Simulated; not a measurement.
# V_S (site 2) (+1) in a 84-atom cell of SrAl2S4 (Cccm), part 2 of 2

How does the lattice of SrAl2S4 (Cccm) respond to V_S (site 2) at charge +1, and which states lie at the filling edge? The model is a cell of 84 host atoms with 1 S taken out.

Plane-wave PAW DFT, PBEsol; relaxation and single points of a defect supercell at fixed charge in a uniform background.

So far: The starting structure; Relaxation, PBEsol.

### Step 2. Relaxation, PBEsol (continued)

Level of this step: plane-wave PAW DFT, PBEsol; relaxation of all atoms of a defect supercell at fixed charge in a uniform background.

Relaxation path:

| step | energy less that of the first step (eV) | largest force component (eV/Å) |
| --- | --- | --- |
| 1 | 0.0000 | 2.2579 |
| 2 | -2.0821 | 1.0552 |
| 3 | -2.5008 | 0.1563 |
| 4 | -2.5253 | 0.0729 |
| 5 | -2.5305 | 0.0154 |
| 6 | -2.5311 | 0.0041 |

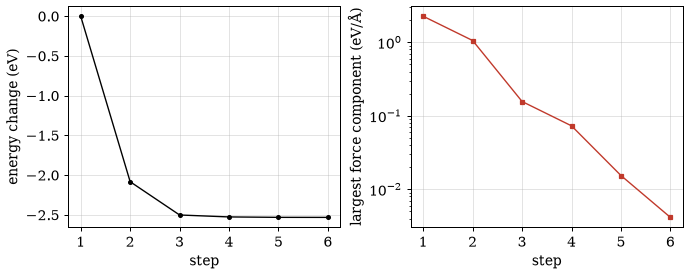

Energy and largest force along the relaxation.

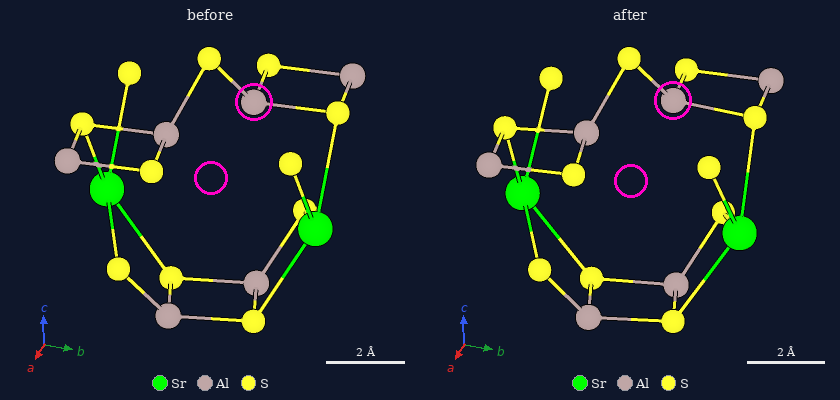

Before and after: the atoms that start within 5 Å of the centre. Al15, which moves most, is ringed if it is among them. A ring with no atom in it marks the empty centre.

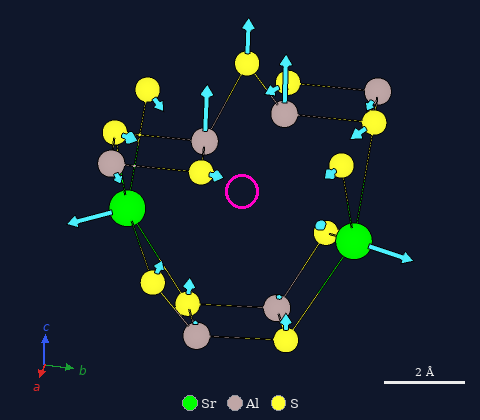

Displacements in the relaxation from the typed sites near the centre, exaggerated, the mean shift taken out; the longest in the cell stands for 0.15 Å. A ring marks the centre wherever it is empty.

The atoms that moved most (Å, from the sites as typed, ahead of the random displacement, the mean shift of all atoms taken out):

| atom | dx | dy | dz | length |
| --- | --- | --- | --- | --- |
| Al15 | -0.005 | -0.008 | 0.146 | 0.146 |
| Al21 | 0.005 | 0.007 | 0.145 | 0.145 |
| Sr10 | -0.097 | 0.088 | -0.042 | 0.137 |
| Sr9 | 0.097 | -0.088 | -0.042 | 0.137 |
| S69 | 0.000 | 0.000 | 0.110 | 0.110 |
| S40 | 0.053 | -0.011 | -0.026 | 0.060 |
| S46 | -0.052 | 0.010 | -0.026 | 0.059 |
| S57 | 0.000 | 0.003 | 0.052 | 0.052 |

The largest force component ends at 0.0041 eV/Å, within the tolerance of 0.01 eV/Å. The energy fell by 2.53 eV, counted from the randomly displaced start.

Neighbours of the ideal centre at the end:

| atom | distance (Å) |
| --- | --- |
| Al15 | 2.381 |
| Al21 | 2.384 |
| Sr10 | 3.238 |
| Sr9 | 3.249 |
| S75 | 3.402 |
| S77 | 3.408 |
| S69 | 3.549 |
| S40 | 3.683 |
| S46 | 3.694 |

### Step 3. Levels and charges at this geometry

This run also reports how far each state near the gap is spread, and the spin density at the nuclei.

Input file qp1_M1.point/input.yaml:

```yaml
crystal:
  checkpoint: "../qp1_M1.relax_smeared.run"
  host: checkpoint
total_charge: 1
basis:
  ecutwfc: 420
  xc_grid: 2
hamiltonian:
  xc: pbesol
kpoints:
  mp_grid: { grid: [1, 1, 1] }
magnetization:
  spin_polarized: true
  initial_magnetization: 1
  spin_locking: { lock_magnetization: hard }
scf:
  occupations: { method: fermi_dirac, width: 0.01 }
  max_iter: 60
output:
  forces: true
  eigenvalues: true
  charged_corrections:
    epsilon: [5.15, 4.65, 4.64]
    static_epsilon: [9.32, 8.46, 7.92]
    defect_position: [0.5, 0.25, 0.834862]
  eigenstates: { localisation: true }
  populations: true
  efg: {}
  band_densities: [{ bands: [v1, v1] }, { bands: [c1, c1] }]
  write_density: true
  write_potential: true
  volumetric_format: npy
checkpoint:
  read: "../qp1_M1.relax_smeared.run"
  write: "../qp1_M1.point.run"
  compress: false
  write_wavefunctions: false
  write_every: 100000
```

Command:

```bash
$ dft run input.yaml --threads 4 --pin off --max-ram 7536MiB --backend cpu --events-out ev --progress --plain --runs-dir out
```

Numbers of over 12 decimals in the logs are rounded to 6 here.

Log:

```text
[...]
crystal.checkpoint: the structure is that of <dir>, a `relax` run, at its step 6: its result, under pbesol at a charge of 1 e; 83 atoms read, 0 with a starting moment; crystal.structure_sha256 for this input is
Sr: output.efg is read without spin–orbit coupling, which moves field gradients at and beside such atoms by some per cent and up to a factor of two; PAW files take it under magnetization.noncollinear and magnetization.spin_orbit
[...]
Crystal: 83 atoms, lattice volume = 1916.569 Å³
Basis set: ecut = 420 eV, 37457 PW (Γ), exchange–correlation on 216×160×144 points (8 copies of the dense FFT grid, shifted against one another)
Bands: 320, of which v1, the nominal top of the filled ones, is band 237 counted from 1 (236 counted from 0)
Symmetry: 1 space group operations
[...]
k-points: 1
[...]
Stability of the state it starts from, as read at its close in the collinear treatment: not read negative (Ritz values of 1 − χ₀K, real part plus size of imaginary part, from 1.1 to 1.4, by its mixing steps under no symmetry); [...]
Starting moments: Σ|m| = 1 μB on 83 of 83 sites; this step starts from the density that it was given
[...]
SCF iter   1: F=—  HF=-96210.810899 eV  |F-HF|=—  |Δ(HF+E_count)|=         —  Δρ=3.02e-7 (↑3.02e-7 ↓2.91e-7)  dr2=1.39e-8  dr2_m=8.00e-11  M=1.000 μB ∫|m|=1.047 μB  β_m=0.30  ethr=9.18e-12  ⟨swp⟩=5.0  Hψ=1551  notcnv=0
[...]
SCF iter   2: F=-96210.810899 eV  HF=-96210.810899 eV  |F-HF|=4.13e-9  |Δ(HF+E_count)|=   1.70e-9  Δρ=2.10e-7 (↑2.10e-7 ↓2.03e-7)  dr2=5.72e-9  dr2_m=5.04e-11  M=1.000 μB ∫|m|=1.047 μB  ethr=2.93e-12  ⟨swp⟩=7.0  Hψ=3010  notcnv=0
SCF 1 converged in 2 iterations: F = -96210.810899 eV  dr2 = 5.72e-9
[...]
SCF converged after 2 iterations
[...]
Magnetization: 1.0000 μB (237.0000 up, 236.0000 down)
Absolute magnetization: 1.0497 μB (∫|ρ↑−ρ↓|, with the PAW one-centre terms)
[...]
Per-site moments (μB) at R_I (Å): [(0.000753968, 1.263426), (3.389847795369779e-5, 1.264446), (0.000660909, 1.244749), [... 80 left out ...]
Free energy (F): -96210.810899 eV
[...]
Internal energy: -96210.810899 eV  (E = F + TS)
E sigma→0 (E₀):  -96210.810899 eV
Fermi energy:    5.536622 (↑ 6.302875, ↓ 5.177185) eV
[...]
--- Forces (eV/Å), atoms counted from 1 ---
  atom   1  Sr     0.00000999    -0.00123986    -0.00166532
  atom   2  Sr     0.00207030    -0.00016085     0.00158630
  [... 6 atoms left out ...]
  atom   9  Sr     0.00014055     0.00246081    -0.00297690
  atom  10  Sr    -0.00054301    -0.00141914    -0.00307819
  [... 4 atoms left out ...]
  atom  15  Al     0.00102532     0.00265155    -0.00230977
  [... 5 atoms left out ...]
  atom  21  Al    -0.00130901    -0.00185402    -0.00208846
  [... 5 atoms left out ...]
  atom  27  Al    -0.00168561     0.00126063    -0.00115475
  [... 12 atoms left out ...]
  atom  40  S     -0.00168002    -0.00237552     0.00089355
  [... 5 atoms left out ...]
  atom  46  S      0.00145348     0.00187229     0.00085676
  [... 22 atoms left out ...]
  atom  69  S     -0.00087581     0.00037889     0.00190090
  [... 5 atoms left out ...]
  atom  75  S      0.00094056     0.00122259    -0.00054025
  [... 1 atom left out ...]
  atom  77  S     -0.00096106    -0.00055794    -0.00073402
  [... 6 atoms left out ...]
  max |Σ_I F_I| component: 1.84e-5 eV/Å
--- PAW observables at the nuclei: V_zz in 10²¹ V/m², potentials from the cell's mean, atoms counted from 1 ---
  [... 16 lines on atoms farther from the defect left out ...]
  atom   9  Sr V_zz =    +5.007526   η = 0.6835   by run symmetry: allowed
            electrostatic potential = -5505.934084 V   contact ρ = 400380.590359 e/Å³   contact ρ_s (e/Å³): all electrons +0.053765, valence +0.053682
  atom  10  Sr V_zz =    +5.011354   η = 0.6829   by run symmetry: allowed
[...]
atom  15  Al V_zz =    +3.851830   η = 0.4833   by run symmetry: allowed
[...]
atom  21  Al V_zz =    +3.847978   η = 0.4824   by run symmetry: allowed
[...]
atom  27  Al V_zz =    -1.154548   η = 0.6018   by run symmetry: allowed
[...]
atom  40  S  V_zz =    -5.730837   η = 0.8920   by run symmetry: allowed
[...]
atom  46  S  V_zz =    -5.729989   η = 0.8926   by run symmetry: allowed
[...]
atom  69  S  V_zz =    -7.229815   η = 0.3838   by run symmetry: allowed
[...]
atom  75  S  V_zz =    -5.153624   η = 0.6802   by run symmetry: allowed
[...]
atom  77  S  V_zz =    -5.154229   η = 0.6803   by run symmetry: allowed
[...]
F Makov-Payne    = n/a  (the rows are of the electrons' constant alone; dft place-levels tells what screens the charge)
[...]
--- Band table (eV) ---
[...]
--- Löwdin populations: 83 sites ---
  site symbol       q [e]    m [muB]
     0     Sr      8.3111     0.0020
     1     Sr      8.3108     0.0001
  [... 6 atoms left out ...]
     8     Sr      8.3096     0.0083
     9     Sr      8.3096     0.0083
  [... 4 atoms left out ...]
    14     Al      2.5553     0.3160
  [... 5 atoms left out ...]
    20     Al      2.5555     0.3164
  [... 5 atoms left out ...]
    26     Al      2.4474     0.0034
  [... 12 atoms left out ...]
    39      S      6.5376     0.0285
  [... 5 atoms left out ...]
    45      S      6.5375     0.0285
  [... 22 atoms left out ...]
    68      S      6.4880     0.1451
  [... 5 atoms left out ...]
    74      S      6.5806     0.0017
  [... 1 atom left out ...]
    76      S      6.5806     0.0017
  [... 6 atoms left out ...]
  spilling = 0.012341 (of n_electrons = 473.000000)
--- Band densities, each state counted as filled ---
  window                                       electrons  max residual (eV)  cut levels
  bands: [v1, v1]                    1.000000 + 1.000000             2.1e-5           0
  bands: [c1, c1]                    1.000000 + 1.000000             1.4e-5           0
```

Run time: 40 s. Hardware: 4 threads of Arm Neoverse V1, shared host; peak memory 3.2 GiB; 2.5 min of CPU time.

States next to the filling edge at the first k-point, on the run's own zero (eigenstates.tsv). The participation number counts the atoms that a state is spread over, of 83; bands count from 0.

| spin | band | energy (eV) | occupation | participation | largest share on | share |
| --- | --- | --- | --- | --- | --- | --- |
| down | 230 | 4.125 | 1.00 | 27.6 | S56 | 0.06 |
| down | 231 | 4.224 | 1.00 | 41.8 | S74 | 0.05 |
| down | 232 | 4.264 | 1.00 | 17.9 | S74 | 0.10 |
| down | 233 | 4.276 | 1.00 | 23.9 | S38 | 0.08 |
| down | 234 | 4.320 | 1.00 | 25.5 | S61 | 0.07 |
| down | 235 | 4.358 | 1.00 | 27.8 | S56 | 0.05 |
| down | 236 | 5.996 | 0.00 | 6.4 | Al15 | 0.26 |
| down | 237 | 8.008 | 0.00 | 8.6 | Al15 | 0.22 |
| down | 238 | 8.191 | 0.00 | 59.3 | Sr10 | 0.04 |
| down | 239 | 8.302 | 0.00 | 77.1 | Al15 | 0.02 |
| down | 240 | 8.336 | 0.00 | 60.0 | Sr10 | 0.04 |
| up | 231 | 4.222 | 1.00 | 41.4 | S74 | 0.05 |
| up | 232 | 4.261 | 1.00 | 17.6 | S74 | 0.10 |
| up | 233 | 4.272 | 1.00 | 23.7 | S38 | 0.08 |
| up | 234 | 4.319 | 1.00 | 25.2 | S61 | 0.07 |
| up | 235 | 4.357 | 1.00 | 27.7 | S56 | 0.05 |
| up | 236 | 5.077 | 1.00 | 6.6 | Al21 | 0.25 |
| up | 237 | 7.529 | 0.00 | 6.6 | Al15 | 0.26 |
| up | 238 | 8.185 | 0.00 | 59.3 | Sr10 | 0.04 |
| up | 239 | 8.276 | 0.00 | 73.1 | Al15 | 0.02 |
| up | 240 | 8.298 | 0.00 | 35.0 | Sr10 | 0.07 |
| up | 241 | 8.369 | 0.00 | 48.9 | Al15 | 0.06 |

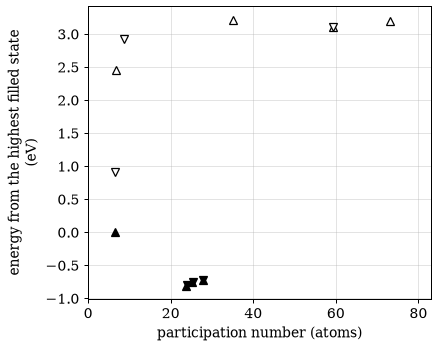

States next to the filling edge at the first k-point: energy against spread. Filled marks are occupied, open marks empty; triangles up and down are the spins.

Under PBEsol at the zone centre alone, the highest filled state is spin up, spread over 7 of 83 atoms, and the lowest empty one, 0.92 eV above it, is spin down, spread over 6 of 83 atoms.

Valence electrons by atom (Löwdin), nearest atoms first, with the excess over far atoms of the same element, which can also hold differences between inequivalent host sites (the log counts sites from 0):

| atom | distance from the centre (Å) | electrons | excess |
| --- | --- | --- | --- |
| Al15 | 2.38 | 2.555 | 0.111 |
| Al21 | 2.38 | 2.556 | 0.111 |
| Sr10 | 3.24 | 8.310 | -0.001 |
| Sr9 | 3.25 | 8.310 | -0.001 |
| S75 | 3.40 | 6.581 | 0.013 |
| S77 | 3.41 | 6.581 | 0.013 |
| S69 | 3.55 | 6.488 | -0.080 |
| S40 | 3.68 | 6.538 | -0.030 |

The largest moments in the atoms' spheres: S69 0.09, Al21 0.05, Al15 0.05, S46 0.02, S40 0.02, S41 0.01 μB.

Isotropic hyperfine couplings from the contact spin densities (Fermi contact term with core polarisation, no dipolar part), the largest:

| atom | isotope | distance from the centre (Å) | contact spin density (e/Å³) | A (MHz) |
| --- | --- | --- | --- | --- |
| Al21 | 27Al | 2.38 | 0.987 | 170.5 |
| Al15 | 27Al | 2.38 | 0.985 | 170.2 |
| S69 | 33S | 3.55 | 0.231 | 11.7 |
| Al30 | 27Al | 5.62 | 0.0504 | 8.7 |
| Al32 | 27Al | 5.62 | 0.0503 | 8.7 |
| Al33 | 27Al | 3.78 | 0.0335 | 5.8 |
| Al27 | 27Al | 3.78 | 0.0335 | 5.8 |
| S39 | 33S | 3.84 | 0.0879 | 4.5 |
| S45 | 33S | 3.83 | 0.0876 | 4.5 |
| S46 | 33S | 3.69 | 0.0830 | 4.2 |

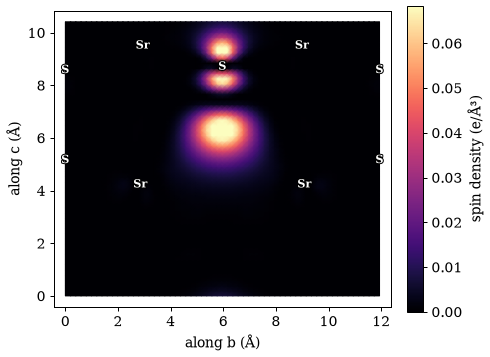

Spin density in the bc plane at fractional x = 0.500, through the centre, with atoms of Sr and S within 0.45 Å of it.

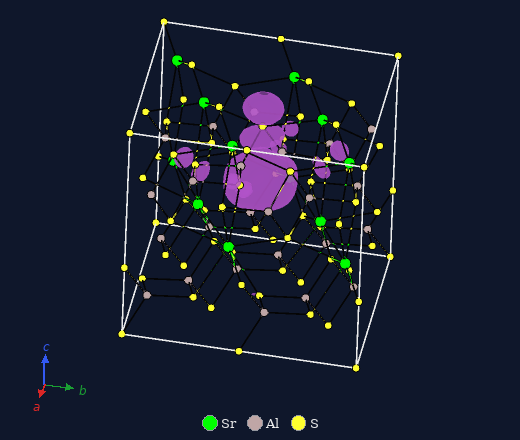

Surface of spin density = 0.0068 e/Å³, which holds about 70 % of the integral of its size. Bonds to atoms that aren't drawn are left out.

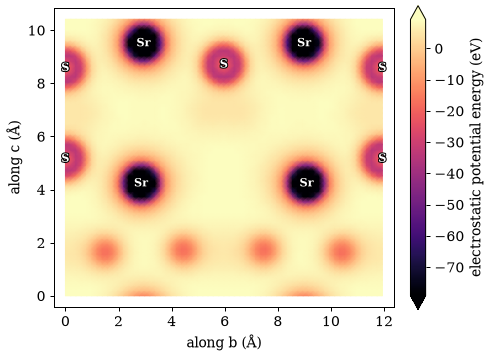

Electrostatic potential energy in the bc plane at fractional x = 0.500, through the centre, with atoms of Sr and S within 0.45 Å of it. With pseudopotentials it is smooth inside the atoms' cores, unlike the true potential.

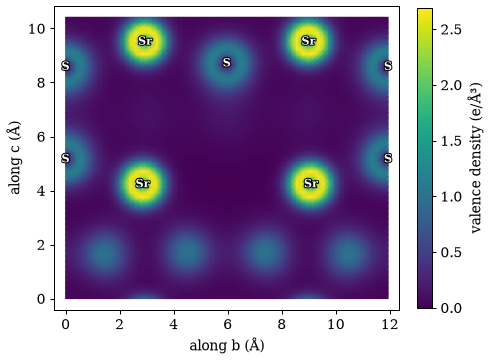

Valence density in the bc plane at fractional x = 0.500, through the centre, with atoms of Sr and S within 0.45 Å of it. It is the smooth field of the valence electrons, not physical close to the nuclei.

From the caveats of place-levels on the PBEsol run of this state at the zone centre alone, each cut to its opening words:

- charge +1 (1 μB): its only k-point is the zone centre, where a defect's energies can be off by tenths of an eV or more

### Step 4. Summary of results

```
charge                                                                 : +1
total moment                                                           : 1.00 μB, locked in the input
energy gained in the first finished relaxation of this state as set up : 2.53 eV, from the randomly displaced start
largest displacement from the ideal sites                              : 0.15 Å
atoms nearest to the centre                                            : Al 2.38, Al 2.38, Sr 3.24, Sr 3.25, S 3.40, S 3.41 Å
highest filled state at the first k-point                              : spin up, spread over 7 of 83 atoms
lowest empty state at the first k-point                                : 0.92 eV above it, spin down, spread over 6 of 83 atoms
largest contact hyperfine coupling                                     : 171 MHz (27Al, Al21)
```

What this shows: At charge +1 the cell relaxes by 2.53 eV from its start (a figure that depends in part on that start) in its first finished relaxation; after the last one (PBEsol) atoms stand up to 0.15 Å from the ideal sites; at the first k-point the highest filled state is spread over 7 of 83 atoms and the lowest empty one lies 0.92 eV above it. place-levels (PBEsol) holds charge +1 at 1 μB. The energy fell by 2.531 eV from the randomly displaced start; against the sites as typed, Al15 ends farthest off, by 0.15 Å, once the mean shift is taken out. Against a neutral run at the same places, place-levels reads the difference in charge as narrow (0.97 Å where it is widest against the cell, wide from 2.03 Å); the carrier so read can be that of either run. What this leaves open: sampling at the zone centre alone can move energies of charged and open-shell states by tenths of an eV or more in cells of this size; PBEsol makes the gap too small and tends to spread out bound carriers.

[Logs are printed without paths, hosts, clocks, repeated set-up lines and the standing remarks that a program may print on its own settings, such as how far it seeks lower states.]

[Hosts, paths, dates, database ids (printed as entryN), source tags and the programs' standing remarks are cut or masked in the printed files.]

[A defect's name tells the site on which it was built; relaxed atoms can leave that site.]

[For some hosts the program warned that the k-mesh of the response run may be too coarse for force constants and the static dielectric constant; such warnings are not shown here.]
